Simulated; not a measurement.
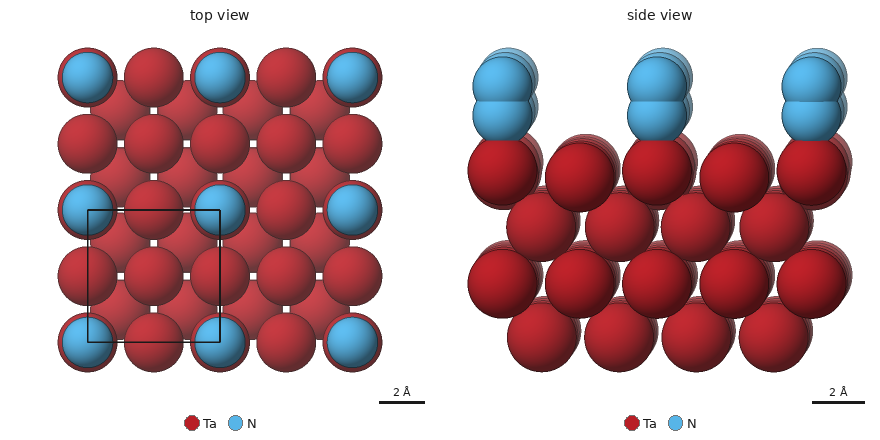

Ta(100) (Fm-3m bulk, 4 atomic planes (those closer than 0.6 Å count as one), 6 Å) with one adsorbed N2 in a 2 × 2 cell, seen from above and from the side.

Theory: DFT PBE+D3(BJ), scalar-relativistic, plane waves, PAW. Cutoff 420 eV, 10 × 10 k-points, Gaussian smearing 0.1 eV, dipole correction. The slab is a cut without reconstruction beyond its cell, at the source's lattice constants, with its lower half held fixed and the rest relaxed. The adsorbates repeat every 6.0 Å and interact, so states at the Fermi level and the work function belong to this dense array. This isn't the element's usual bcc form. The adsorbate kept the symmetry of its starting site, so it may sit on a saddle point. No spin polarisation. Spin–orbit coupling is left out; with Ta it can shift levels and gaps. The run warns that the functional's potential is rough in the thin density of the vacuum, where the tip is; weak contrasts and barriers may feel it.

Model: Tersoff–Hamann, s-wave tip, no tip–sample forces. Bias windows are sharp sums over the levels of the k mesh.

Input

```yaml
crystal:
  lattice:
    - [5.96798124, 0.0, 0.0]
    - [0.0, 5.96798124, 0.0]
    - [0.0, 0.0, 28.0499998446]
  atoms:
    - { symbol: Ta, position: [0.25, 0.25, 0.3208556168] }
    - { symbol: Ta, position: [0.25, 0.75, 0.3208556168] }
    - { symbol: Ta, position: [0.75, 0.25, 0.3208556168] }
    - { symbol: Ta, position: [0.75, 0.75, 0.3208556168] }
    - { symbol: Ta, position: [0.0, 0.0, 0.3960784346] }
    - { symbol: Ta, position: [0.0, 0.5, 0.3960784346] }
    - { symbol: Ta, position: [0.5, 0.0, 0.3960784346] }
    - { symbol: Ta, position: [0.5, 0.5, 0.3960784346] }
    - { symbol: Ta, position: [0.2456032421, 0.2456032421, 0.4726413592] }
    - { symbol: Ta, position: [0.2456032421, 0.7543967579, 0.4726413592] }
    - { symbol: Ta, position: [0.7543967579, 0.2456032421, 0.4726413592] }
    - { symbol: Ta, position: [0.7543967579, 0.7543967579, 0.4726413592] }
    - { symbol: Ta, position: [0.0, 0.0, 0.5518381985] }
    - { symbol: Ta, position: [0.0, 0.5, 0.5425182193] }
    - { symbol: Ta, position: [0.5, 0.0, 0.5425182193] }
    - { symbol: Ta, position: [0.5, 0.5, 0.5421356029] }
    - { symbol: "N", position: [0.0, 0.0, 0.627806633] }
    - { symbol: "N", position: [0.0, 0.0, 0.6679308324] }
basis:
  ecutwfc: 420.0
  fft_grid_basis: typed
kpoints:
  mp_grid: { grid: [10, 10, 1] }
hamiltonian:
  xc: pbe
  dispersion: d3bj
  pseudopotentials: { kind: paw }
scf:
  occupations: { method: gaussian, width: 0.1 }
output:
  forces: true
  eigenvalues: true
  band_densities:
    - { e_range: [-2.0, -1.0] }
    - { e_range: [-1.0, -0.5] }
    - { e_range: [-0.5, -0.25] }
    - { e_range: [-0.25, 0.0] }
    - { e_range: [0.0, 0.25] }
    - { e_range: [0.25, 0.5] }
    - { e_range: [0.5, 1.0] }
    - { e_range: [1.0, 1.5] }
  band_residual_tolerance: 1.0e-05
  write_potential: true
  elf: true
  write_density: true
  volumetric_format: npy
efield:
  axis: 3
  dipole_correction: true
  ramp_width: 0.04
checkpoint:
  read: start.run
  write: ck
  compress: false
  write_wavefunctions: false
  write_every: 100000
```

Run with:

```sh
dft run input.yaml --threads 4 --pin off --max-ram 8847MiB --backend cpu --events-out ev --progress --plain --runs-dir out
```

Cost without the relaxation before it: 5.3 min on 4 threads of Arm Neoverse V1 (shared host), peak memory 4.5 GiB.

**Predict the constant-current image at a set point of 2.2 × 10⁻⁹ e/Å³ at −0.50 V.**

The brightest spots lie over points 2.0 Å to the side of the N atoms of the adsorbate; the darkest points are over the N atoms of the adsorbate. The corrugation is 63 pm at a mean tip height of 5.0 Å.

**Predict the constant-current image at a set point of 3.0 × 10⁻⁷ e/Å³ at +1.50 V.**

The brightest spots lie over points 2.4 Å to the side of the N atoms of the adsorbate; the darkest points are over the N atoms of the adsorbate. The corrugation is 88 pm at a mean tip height of 4.5 Å.

The computed images, with the atoms seen from above drawn over one corner (deeper ones smaller):

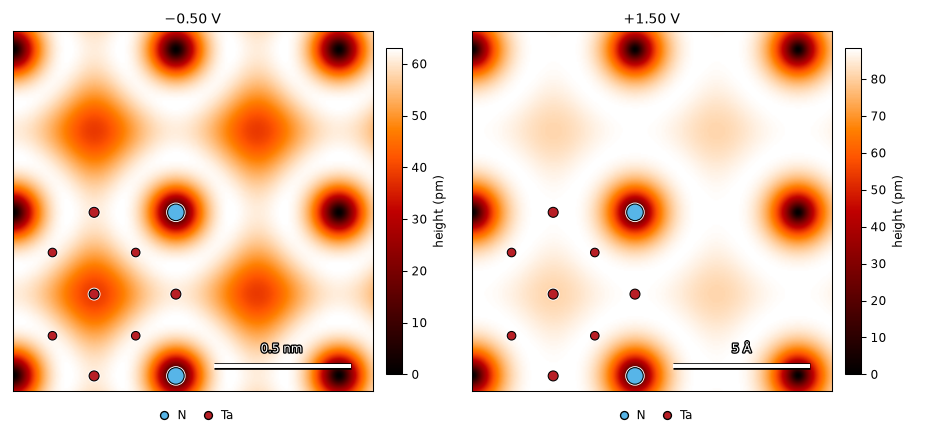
